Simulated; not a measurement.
**CuSiO3: further runs on the relaxed cell**

Aim: for CuSiO3, compare with the cell as listed and measure the bulk modulus from energies at several volumes.

Computed with an electronic-structure code (DFT PBE+D3(BJ), scalar-relativistic, plane waves, PAW, unless a step's input says otherwise).

## (1) The structure to begin with

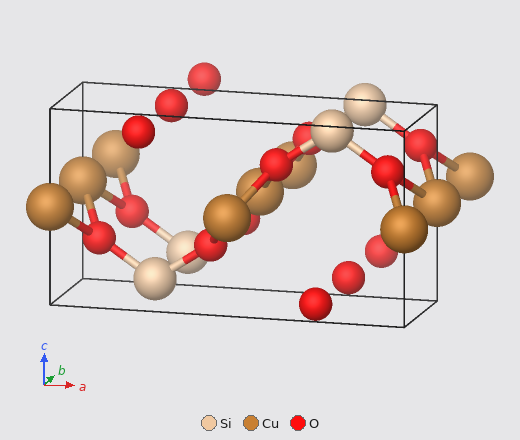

Start, viewed slightly off an axis; silicon light orange, copper orange, oxygen red. 1×2×1 cells are drawn. Atoms on the faces are drawn again on the opposite ones.

Coordinates:

```
CELL_PARAMETERS angstrom
8.64033 0.00000 0.00000
0.00000 2.85031 0.00000
0.00000 0.00000 4.73116
ATOMIC_POSITIONS crystal
Si 0.75000 0.50000 0.90479
Si 0.25000 0.50000 0.09521
Cu 0.50000 0.00000 0.50000
Cu 0.00000 0.00000 0.50000
O 0.59279 0.50000 0.71471
O 0.40721 0.50000 0.28529
O 0.90721 0.50000 0.71471
O 0.09279 0.50000 0.28529
O 0.25000 0.00000 0.90967
O 0.75000 0.00000 0.09033
```

It goes back to an entry of the Materials Project.

This cell was relaxed beforehand with the same method: volume 11.65 Å³/atom, gap on the mesh 0.45 eV, site moments up to 0.7 μB.

## (2) The cell as listed, for comparison

File input.yaml:

```yaml
crystal:
  lattice:
    - [8.958139, 0.0, 0.0]
    - [0.0, 2.860253, 0.0]
    - [0.0, 0.0, 4.918236]
  atoms:
    - { symbol: Si, position: [0.75, 0.5, 0.877859] }
    - { symbol: Si, position: [0.25, 0.5, 0.122141] }
    - { symbol: Cu, position: [0.5, 0.0, 0.5], spin: 0.72 }
    - { symbol: Cu, position: [0.0, 0.0, 0.5], spin: 0.72 }
    - { symbol: O, position: [0.597254, 0.5, 0.695657], spin: 0.14 }
    - { symbol: O, position: [0.402746, 0.5, 0.304343], spin: 0.14 }
    - { symbol: O, position: [0.902746, 0.5, 0.695657], spin: 0.14 }
    - { symbol: O, position: [0.097254, 0.5, 0.304343], spin: 0.14 }
    - { symbol: O, position: [0.25, 0.0, 0.945232] }
    - { symbol: O, position: [0.75, 0.0, 0.054768] }
basis:
  ecutwfc: 420
kpoints:
  mp_grid: { grid: [4, 12, 8] }
hamiltonian:
  xc: pbe
  dispersion: d3bj
scf:
  occupations: { method: gaussian, width: 0.02 }
output:
  forces: true
  stress: true
  eigenvalues: true
  populations: true
magnetization:
  spin_polarized: true
```

Launch:

```bash
> dft run input.yaml --threads 2 --pin off --max-ram 5120MiB --backend cpu --events-out ev --progress --plain --runs-dir out
```

Standard output, shortened:

```text
Warning: RAYON_NUM_THREADS=2 ignored (pool sized by the plan → 2); use --threads N
[...]
Pseudopotentials: kind: paw
Pseudopotential: Si, paw, valence charge 4, recommended cutoff 420 eV (normal), Si.paw
Pseudopotential: Cu, paw, valence charge 19, recommended cutoff 420 eV (normal), Cu.paw
Pseudopotential: O, paw, valence charge 6, recommended cutoff 420 eV (normal), O.paw
Functional definition: PBE
[...]
Crystal: 10 atoms, lattice volume = 126.018 Å³
Basis set: ecut = 420 eV, 2493 PW (Γ), exchange–correlation on 120×40×72 points (8 copies of the dense FFT grid, shifted against one another)
Bands: 52, of which v1, the nominal top of the filled ones, is band 41 counted from 1 (40 counted from 0)
Symmetry: 8 space group operations
[...]
  atom   7  O     -0.01239339    -0.00000000    -0.00896649
  atom   8  O      0.01239339     0.00000000     0.00896649
[...]
--- Stress (GPa, compression-positive) ---
       -2.204570       0.000000       0.000000
        0.000000      -2.190059       0.000000
        0.000000       0.000000      -2.090810
  P = ⅓ Tr σ = -2.1618 GPa (-21.618 kbar)
--- Band table (eV; the first three rows and the last of 210) ---
[...]
--- Löwdin populations: 10 sites ---
  site symbol       q [e]    m [muB]
     0     Si      2.3105     0.0064
     1     Si      2.3105     0.0064
     2     Cu     17.8184     0.5843
     3     Cu     17.8184     0.5843
     4      O      6.8801     0.1860
     5      O      6.8801     0.1860
     6      O      6.8801     0.1860
     7      O      6.8801     0.1860
     8      O      6.7722     0.0259
     9      O      6.7722     0.0259
  spilling = 0.008263 (of n_electrons = 82.000000)
```

Wall time 1.7 min (2 threads of Arm Neoverse V2, shared host); peak memory 1 GiB.

Per atom:

| atom | moment in the atom's sphere (μB) | Löwdin electrons |
| --- | --- | --- |
| Si1 | 0.01 | 2.31 |
| Si2 | 0.01 | 2.31 |
| Cu3 | 0.66 | 17.82 |
| Cu4 | 0.66 | 17.82 |
| O5 | 0.13 | 6.88 |
| O6 | 0.13 | 6.88 |
| O7 | 0.13 | 6.88 |
| O8 | 0.13 | 6.88 |
| O9 | 0.02 | 6.77 |
| O10 | 0.02 | 6.77 |

The Löwdin counts miss 0.68 of the 82 electrons, which the atomic orbitals do not span, so they are no charges.

## (3) Changing settings: hubbard.sites [{species: Cu, l: d, u_eff: 1.0}], hubbard.double_counting fll

Edit input.yaml of step 2 so:

```diff
@@ -23,2 +23,3 @@
   dispersion: d3bj
+  hubbard: { sites: [{ species: Cu, l: d, u_eff: 1.0 }], double_counting: fll }
 scf:
@@ -27,5 +28,4 @@
   forces: true
+  eigenvalues: true
   stress: true
-  eigenvalues: true
-  populations: true
 magnetization:
```

Launch:

```bash
> dft run input.yaml --threads 2 --pin off --max-ram 5120MiB --backend cpu --events-out ev --progress --plain --runs-dir out
```

Standard output:

```text
Warning: RAYON_NUM_THREADS=2 ignored (pool sized by the plan → 2); use --threads N
Si: projections on atomic orbitals take those of the free atom [Ne] 3s2 3p2, of charge +0.00 (hamiltonian.pseudopotentials.projection_atoms); the dataset's partial waves leave at most 6.1e-8 of an orbital's norm unspanned inside its sphere
Cu: projections on atomic orbitals take those of the free atom [Ne] 3s2 3p6 3d10 4s1, of charge +0.00 (hamiltonian.pseudopotentials.projection_atoms); the dataset's partial waves leave at most 2.0e-6 of an orbital's norm unspanned inside its sphere
O: projections on atomic orbitals take those of the free atom [He] 2s2 2p4, of charge +0.00 (hamiltonian.pseudopotentials.projection_atoms); the dataset's partial waves leave at most 1.9e-8 of an orbital's norm unspanned inside its sphere
Engine: dft, aarch64-unknown-linux-gnu
[... 5 set-up lines as earlier in the session ...]
  parameter kappa = 0.804
  parameter beta = 0.06672455060314922
  exchange = pbe_x(kappa = kappa, mu = beta*pi^2/3)
  correlation = pbe_c(beta = beta)
Crystal: 10 atoms, lattice volume = 126.018 Å³
Basis set: ecut = 420 eV, 2493 PW (Γ), exchange–correlation on 120×40×72 points (8 copies of the dense FFT grid, shifted against one another)
Bands: 52, of which v1, the nominal top of the filled ones, is band 41 counted from 1 (40 counted from 0)
[... 1 set-up line as earlier in the session ...]
Space group: Pmma (ITA 51), of the structure as read, at distance tolerance 5.0e-5 Å
Magnetic group: BNS 51.289 (UNI 387), of the structure as read, at distance tolerance 5.0e-5 Å
k-points: 105 of 384
Non-local potential: Si, projectors of the file, l = 0: 2, l = 1: 2, l = 2: 2
Non-local potential: Cu, projectors of the file, l = 0: 3, l = 1: 2, l = 2: 3, l = 3: 1
Non-local potential: O, projectors of the file, l = 0: 2, l = 1: 2, l = 2: 1
PAW form: soft (Blöchl's): semilocal exchange-correlation on the pseudo side does not see the compensation charge
PAW one-centre angular grid: Si, 110 points (default); XC on 64 Gauss nodes
PAW one-centre angular grid: Cu, 590 points (default); XC on 64 Gauss nodes
PAW one-centre angular grid: O, 110 points (default); XC on 64 Gauss nodes
Initial density: superposition of atomic densities (chi_scale 0.1, normalization cell, long waves kept (reshape's long-wave potential 0.19 eV rms))
Starting moments: Σ|m| = 2 μB on 6 of 10 sites
Initial wavefunctions: pseudopotential atomic-orbital guess
Functional: x = pbe(κ = 0.804, μ = 0.2195149727645171), c = pbe(β = 0.06672455060314922)
SCF iter   1: F=—  HF=-17934.068919 eV  |F-HF|=—  |Δ(HF+E_count)|=         —  Δρ=8.87e-2 (↑3.46e-2 ↓8.87e-2)  dr2=1.56e1  dr2_m=1.46e0  M=0.614 μB ∫|m|=0.684 μB  β_m=0.30  ethr=3.10e-3  ⟨swp⟩=6.5  Hψ=44652  notcnv=0  defer=17
preconditioner: auto → Kerker (q_TF=auto, 2.540 Å⁻¹)  [metal: Δε(μ)=0.004 eV  Ē_g=14.657 eV  σ=0.020 eV  W_gap=0.10  n_scr=26 (ndim 8)  ℏωp=26.9 eV  f_vac=0.064  D(μ)=5.68/eV (n_scr^D=50)]
spin=Collinear: Kerker preconditioning applied to the charge; magnetization (m = ρ↑ − ρ↓) channel mixes plain (no charge-response kernel on spin).
SCF iter   2: F=—  HF=-17931.595744 eV  |F-HF|=—  |Δ(HF+E_count)|=    2.47e0  Δρ=3.51e-2 (↑2.69e-2 ↓3.51e-2)  dr2=4.36e0  dr2_m=2.47e-1  M=0.952 μB ∫|m|=1.021 μB  β_m=0.30  ethr=3.10e-3  ⟨swp⟩=2.8  Hψ=22756  notcnv=0  defer=1010
SCF iter   3: F=—  HF=-17930.987654 eV  |F-HF|=—  |Δ(HF+E_count)|=   6.08e-1  Δρ=2.08e-2 (↑1.54e-2 ↓2.08e-2)  dr2=1.75e0  dr2_m=6.14e-2  M=1.203 μB ∫|m|=1.268 μB  β_m=0.30  ethr=3.10e-3  ⟨swp⟩=3.1  Hψ=20351  notcnv=0  defer=965
SCF iter   4: F=—  HF=-17930.927937 eV  |F-HF|=—  |Δ(HF+E_count)|=   5.97e-2  Δρ=2.11e-2 (↑1.06e-2 ↓2.11e-2)  dr2=4.91e-1  dr2_m=1.59e-1  M=1.639 μB ∫|m|=1.712 μB  β_m=1.00  ethr=2.13e-3  ⟨swp⟩=2.9  Hψ=17603  notcnv=0  defer=965
SCF iter   5: F=—  HF=-17931.075008 eV  |F-HF|=—  |Δ(HF+E_count)|=   1.47e-1  Δρ=1.46e-2 (↑8.79e-3 ↓1.46e-2)  dr2=1.45e-1  dr2_m=1.26e-1  M=2.000 μB ∫|m|=2.109 μB  β_m=1.00  ethr=5.99e-4  ⟨swp⟩=2.8  Hψ=20978  notcnv=0  defer=919
SCF iter   6: F=—  HF=-17931.118127 eV  |F-HF|=—  |Δ(HF+E_count)|=   4.31e-2  Δρ=5.08e-3 (↑3.83e-3 ↓5.08e-3)  dr2=8.23e-2  dr2_m=1.24e-3  M=2.000 μB ∫|m|=2.129 μB  β_m=0.30  ethr=1.76e-4  ⟨swp⟩=2.0  Hψ=11404  notcnv=0  defer=919
SCF iter   7: F=—  HF=-17931.211132 eV  |F-HF|=—  |Δ(HF+E_count)|=   9.30e-2  Δρ=4.83e-3 (↑3.53e-3 ↓4.83e-3)  dr2=4.88e-2  dr2_m=9.61e-4  M=2.000 μB ∫|m|=2.130 μB  β_m=0.30  ethr=1.00e-4  ⟨swp⟩=3.0  Hψ=17967  notcnv=0  defer=916
SCF iter   8: F=—  HF=-17931.258371 eV  |F-HF|=—  |Δ(HF+E_count)|=   4.72e-2  Δρ=2.52e-3 (↑2.52e-3 ↓1.91e-3)  dr2=1.40e-2  dr2_m=3.28e-4  M=2.000 μB ∫|m|=2.135 μB  β_m=1.00  ethr=5.95e-5  ⟨swp⟩=2.1  Hψ=13889  notcnv=0  defer=977
SCF iter   9: F=—  HF=-17931.280263 eV  |F-HF|=—  |Δ(HF+E_count)|=   2.19e-2  Δρ=1.11e-3 (↑1.11e-3 ↓4.60e-4)  dr2=2.22e-3  dr2_m=2.97e-4  M=2.000 μB ∫|m|=2.141 μB  β_m=0.30  ethr=1.71e-5  ⟨swp⟩=2.5  Hψ=15465  notcnv=0  defer=982
SCF iter  10: F=—  HF=-17931.292186 eV  |F-HF|=—  |Δ(HF+E_count)|=   1.19e-2  Δρ=1.70e-3 (↑4.00e-4 ↓1.70e-3)  dr2=1.75e-3  dr2_m=8.97e-4  M=2.000 μB ∫|m|=2.143 μB  β_m=0.30  ethr=2.71e-6  ⟨swp⟩=2.0  Hψ=18020  notcnv=0  defer=982
SCF iter  11: F=—  HF=-17931.301244 eV  |F-HF|=—  |Δ(HF+E_count)|=   9.06e-3  Δρ=1.66e-3 (↑2.58e-4 ↓1.66e-3)  dr2=1.88e-3  dr2_m=9.73e-4  M=2.000 μB ∫|m|=2.144 μB  β_m=0.30  ethr=2.13e-6  ⟨swp⟩=2.0  Hψ=16802  notcnv=0  defer=982
SCF iter  12: F=—  HF=-17931.305524 eV  |F-HF|=—  |Δ(HF+E_count)|=   4.28e-3  Δρ=1.53e-3 (↑1.92e-4 ↓1.53e-3)  dr2=1.85e-3  dr2_m=7.90e-4  M=2.000 μB ∫|m|=2.145 μB  β_m=0.30  ethr=2.13e-6  ⟨swp⟩=1.5  Hψ=10145  notcnv=0  defer=982
SCF iter  13: F=—  HF=-17931.307455 eV  |F-HF|=—  |Δ(HF+E_count)|=   1.93e-3  Δρ=7.03e-4 (↑4.24e-4 ↓7.03e-4)  dr2=1.36e-4  dr2_m=3.34e-4  M=2.000 μB ∫|m|=2.145 μB  β_m=0.30  ethr=2.13e-6  ⟨swp⟩=2.2  Hψ=13558  notcnv=0  defer=982
SCF iter  14: F=—  HF=-17931.308519 eV  |F-HF|=—  |Δ(HF+E_count)|=   1.06e-3  Δρ=4.84e-4 (↑4.84e-4 ↓3.88e-4)  dr2=2.45e-5  dr2_m=2.10e-4  M=2.000 μB ∫|m|=2.146 μB  β_m=0.30  ethr=1.66e-7  ⟨swp⟩=2.1  Hψ=17054  notcnv=0  defer=982
SCF iter  15: F=—  HF=-17931.309070 eV  |F-HF|=—  |Δ(HF+E_count)|=   5.50e-4  Δρ=5.02e-4 (↑3.22e-4 ↓5.02e-4)  dr2=4.58e-5  dr2_m=1.94e-4  M=2.000 μB ∫|m|=2.146 μB  β_m=0.30  ethr=2.99e-8  ⟨swp⟩=2.0  Hψ=18558  notcnv=0  defer=982
Mixer restart at iter 15: flushing history
spin-set hold released at iteration 15 (site moments contracting): the magnetisation degrees of freedom join the quasi-Newton model from the next iteration; the mixer history was flushed
SCF iter  16: F=—  HF=-17931.309368 eV  |F-HF|=—  |Δ(HF+E_count)|=   2.98e-4  Δρ=3.94e-4 (↑2.73e-4 ↓3.94e-4)  dr2=3.06e-5  dr2_m=1.26e-4  M=2.000 μB ∫|m|=2.146 μB  β_m=0.65  ethr=2.99e-8  ⟨swp⟩=2.0  Hψ=18338  notcnv=0  defer=982
SCF iter  17: F=—  HF=-17931.309716 eV  |F-HF|=—  |Δ(HF+E_count)|=   3.48e-4  Δρ=1.93e-4 (↑5.61e-5 ↓1.93e-4)  dr2=6.62e-5  dr2_m=6.19e-6  M=2.000 μB ∫|m|=2.147 μB  β_m=0.60  ethr=2.99e-8  ⟨swp⟩=2.0  Hψ=18769  notcnv=0  defer=982
SCF iter  18: F=—  HF=-17931.309702 eV  |F-HF|=—  |Δ(HF+E_count)|=   1.42e-5  Δρ=4.24e-5 (↑4.24e-5 ↓3.51e-5)  dr2=5.56e-6  dr2_m=5.15e-8  M=2.000 μB ∫|m|=2.147 μB  β_m=0.66  ethr=2.99e-8  ⟨swp⟩=2.0  Hψ=18548  notcnv=0  defer=982
SCF iter  19: F=—  HF=-17931.309702 eV  |F-HF|=—  |Δ(HF+E_count)|=   1.29e-7  Δρ=1.64e-5 (↑1.50e-5 ↓1.64e-5)  dr2=1.48e-6  dr2_m=1.36e-8  M=2.000 μB ∫|m|=2.147 μB  β_m=0.83  ethr=6.78e-9  ⟨swp⟩=2.0  Hψ=18338  notcnv=0  defer=982
SCF iter  20: F=—  HF=-17931.309702 eV  |F-HF|=—  |Δ(HF+E_count)|=   2.13e-7  Δρ=1.22e-5 (↑7.39e-6 ↓1.22e-5)  dr2=3.99e-7  dr2_m=1.19e-8  M=2.000 μB ∫|m|=2.147 μB  β_m=0.91  ethr=1.80e-9  ⟨swp⟩=2.1  Hψ=14434  notcnv=0  defer=982
iter 21 met the thresholds in force, and the SCF goes on: an eigenvalue changes by 0.26 meV, over its tolerance of 0.07 meV (output.eigenvalues, Limitations)
SCF iter  21: F=-17931.309702 eV  HF=-17931.309702 eV  |F-HF|=3.84e-8  |Δ(HF+E_count)|=   5.03e-9  Δρ=4.63e-6 (↑3.90e-6 ↓4.63e-6)  dr2=7.15e-8  dr2_m=3.08e-9  M=2.000 μB ∫|m|=2.147 μB  β_m=0.79  ethr=1.22e-10  ⟨swp⟩=11.0  Hψ=51104  notcnv=0
iter 22 met the thresholds in force, and the SCF goes on: an eigenvalue changes by 0.20 meV, over its tolerance of 0.07 meV (output.eigenvalues, Limitations)
SCF iter  22: F=-17931.309702 eV  HF=-17931.309702 eV  |F-HF|=8.22e-10  |Δ(HF+E_count)|=   9.77e-9  Δρ=2.46e-6 (↑1.49e-6 ↓2.46e-6)  dr2=1.79e-8  dr2_m=4.76e-10  M=2.000 μB ∫|m|=2.147 μB  β_m=1.00  ethr=8.72e-11  ⟨swp⟩=2.0  Hψ=35024  notcnv=0
Mixer restart at iter 22: flushing history
SCF iter  23: F=-17931.309702 eV  HF=-17931.309702 eV  |F-HF|=8.99e-8  |Δ(HF+E_count)|=   2.60e-8  Δρ=5.71e-6 (↑2.72e-6 ↓5.71e-6)  dr2=7.82e-8  dr2_m=3.18e-9  M=2.000 μB ∫|m|=2.147 μB  ethr=2.19e-11  ⟨swp⟩=2.0  Hψ=35070  notcnv=0
SCF 1 converged in 23 iterations: F = -17931.309702 eV  dr2 = 7.82e-8
SCF converged after 23 iterations
an eigenvalue changed by more than its tolerance at an iteration that met the thresholds in force, so the SCF went on 2 times, its first undamped step at iteration 22: the last check found none over its tolerance
Magnetization: 2.0000 μB (42.0000 up, 40.0000 down)
Absolute magnetization: 2.1186 μB (∫|ρ↑−ρ↓|, with the PAW one-centre terms)
Spin contamination: 0.0021 ħ² per cell (⟨S²⟩ above its minimum at these occupations)
Per-site moments (μB) at R_I (Å): [(0.005067183377806965, 0.674701327960791), (0.005067183377806975, 0.6747013279607911), (0.6618329985333137, 0.7966990839743174), (0.6618329985333132, 0.7966990839743177), (0.12669878804439397, 0.6747013279607913), (0.1266987880443939, 0.6747013279607911), (0.12669878804439372, 0.674701327960791), (0.12669878804439372, 0.6747013279607911), (0.020451853229534963, 0.690528127283562), (0.020451853229535043, 0.6905281272835622)]
Free energy (F): -17931.309702 eV
Harris-Foulkes:  -17931.309702 eV  (|F-HF|=8.99e-8)
Internal energy: -17931.309702 eV  (E = F + TS)
E sigma→0 (E₀):  -17931.309702 eV
Fermi energy:    6.356638 eV
--- Per-component energies (eV) ---
  E_band       = -1229.415586
  E_kinetic    = 1741.181214
  E_local      = -14910.267263  (includes V_loc(G=0)·N_el)
  E_nonlocal   = 1114.069723
  E_hartree    = 6417.791793
  E_xc         = -730.854918
  E_vxc        = -887.772842  (∫ρ·V_xc dr)
  E_hubbard    = 0.308323  (on-site DFT+U / exact-exchange correction)
  E_vhub       = -8.691909  (the Hubbard potential's part of the band-sum identity)
  E_paw        = -5296.854059  (= ΣΔE_a)
  E_vpaw       = -1113.499357  (= ΣTr[D̂ρ^β])
  E_aug_tail   = 0.015816  (compensation charges beyond the density's cutoff)
  E_ewald      = -6264.976098
  E_disp       = -1.724234  (pairwise vdW)
  E_smearing   = -0.000000  (= −TS)
  E_closure    = 0.000000  (closes the sum)
  Σ components = -17931.309702   (vs F -17931.309702, Δ=0.00e0)
--- Forces (eV/Å), atoms counted from 1 ---
  atom   1  Si     0.00000000     0.00000000    -0.03833290
  atom   2  Si     0.00000000     0.00000000     0.03833290
  atom   3  Cu    -0.00000000     0.00000000     0.00000000
  atom   4  Cu    -0.00000000     0.00000000     0.00000000
  atom   5  O      0.04611018     0.00000000     0.01752356
  atom   6  O     -0.04611018    -0.00000000    -0.01752356
  atom   7  O     -0.04611018     0.00000000     0.01752356
  atom   8  O      0.04611018    -0.00000000    -0.01752356
  atom   9  O      0.00000000     0.00000000     0.00755436
  atom  10  O      0.00000000     0.00000000    -0.00755436
  max |Σ_I F_I| component: 6.94e-18 eV/Å
--- Stress (GPa, compression-positive) ---
       -2.225780       0.000000       0.000000
        0.000000      -2.004607       0.000000
        0.000000       0.000000      -2.023360
  P = ⅓ Tr σ = -2.0846 GPa (-20.846 kbar)
--- Band table (eV; the first three rows and the last of 210) ---
  k-point 0 ↑: bands = ["-106.7378", "-106.7378", "-64.4976", "-64.4976", "-64.4620", "-64.4620", "-63.3030", "-63.3030", "-14.6996", "-14.5464", "-13.0343", "-12.8485", "-12.5099", "-12.4584", "-2.5016", "-1.4456", "-0.5941", "-0.0297", "0.2422", "0.3451", "0.6084", "0.6350", "1.3569", "1.5407", "1.6276", "1.6900", "2.6570", "2.9240", "2.9535", "3.0693", "3.2009", "3.2848", "3.4115", "3.4184", "3.4208", "3.4753", "3.7449", "3.8916", "4.2623", "5.0236", "5.7898", "6.0111", "8.8895", "10.5193", "11.9513", "12.2133", "12.2421", "13.6036", "13.7972", "15.2008", "16.8020", "16.9468"]
  k-point 1 ↑: bands = ["-106.7378", "-106.7378", "-64.4976", "-64.4976", "-64.4620", "-64.4620", "-63.3030", "-63.3030", "-14.6892", "-14.5465", "-13.0278", "-12.8613", "-12.5128", "-12.4645", "-2.4884", "-1.4652", "-0.6167", "-0.0314", "0.2456", "0.3441", "0.5993", "0.6356", "1.3207", "1.5573", "1.5900", "1.9051", "2.6304", "2.7605", "2.9602", "2.9971", "3.1637", "3.2820", "3.4136", "3.4188", "3.4224", "3.5326", "3.8555", "3.8670", "4.2749", "5.0455", "5.7879", "6.0088", "9.0651", "10.6035", "11.9747", "12.1868", "12.2885", "13.6222", "13.6481", "15.2030", "16.1047", "16.6022"]
  k-point 2 ↑: bands = ["-106.7378", "-106.7378", "-64.4976", "-64.4976", "-64.4620", "-64.4620", "-63.3030", "-63.3030", "-14.6617", "-14.5486", "-13.0115", "-12.8923", "-12.5200", "-12.4800", "-2.4556", "-1.5106", "-0.6757", "-0.0356", "0.2539", "0.3416", "0.5748", "0.6370", "1.2609", "1.6685", "1.7284", "2.1445", "2.4584", "2.5645", "2.7375", "3.0082", "3.1003", "3.2757", "3.4170", "3.4189", "3.4280", "3.6977", "3.7867", "4.0073", "4.3067", "5.1025", "5.7832", "6.0028", "9.5475", "10.8299", "12.0442", "12.0641", "12.4029", "13.2913", "13.6556", "15.2022", "15.4230", "15.8917"]
  k-point 104 ↓: bands = ["-105.8367", "-105.8367", "-63.3692", "-63.3692", "-63.3171", "-63.3171", "-62.9789", "-62.9789", "-13.2873", "-13.2873", "-12.6879", "-12.6879", "-12.0739", "-12.0739", "-3.2649", "-3.2649", "-0.4426", "-0.4426", "0.0371", "0.0371", "0.5739", "0.5739", "0.8031", "0.8031", "2.0271", "2.0271", "2.5402", "2.5402", "3.3194", "3.3194", "3.7114", "3.7114", "3.7848", "3.7848", "3.8117", "3.8117", "4.5550", "4.5550", "5.0480", "5.0480", "6.8363", "6.8363", "12.9202", "12.9202", "13.1967", "13.1967", "14.0622", "14.0622", "14.6095", "14.6095", "15.3858", "15.3858"]
Occupation matrices written to <dir>
```

Wall time 98 s (2 threads of Arm Neoverse V2, shared host); peak memory 1.4 GiB.

| run | ending | energy change | pressure (GPa) | gap (eV) | abs. moment (μB) | force (eV/Å) | cycles | time |
| --- | --- | --- | --- | --- | --- | --- | --- | --- |
| step 2 | converged | 0 | -2.2 | 0.45 | 2.12 | 0.02 | 18 | 1.7 min |
| variant | converged | +31.2 meV/atom (U changed: no physical gain or loss) | -2.1 | 0.69 | 2.12 | 0.05 | 23 | 98 s |

Changing the Hubbard U moves the energy by +31.2 meV/atom, and the gap on the mesh goes from 0.45 to 0.69 eV and the largest force goes from 0.02 to 0.05 eV/Å. The U term adds an energy of its own, so the shift says nothing about which run is better. U shifts the shell's levels, filled ones down and empty ones up, which widens the gap here. Cost: 23 SCF cycles against 18.

(Part 1 of 3 ends here.)
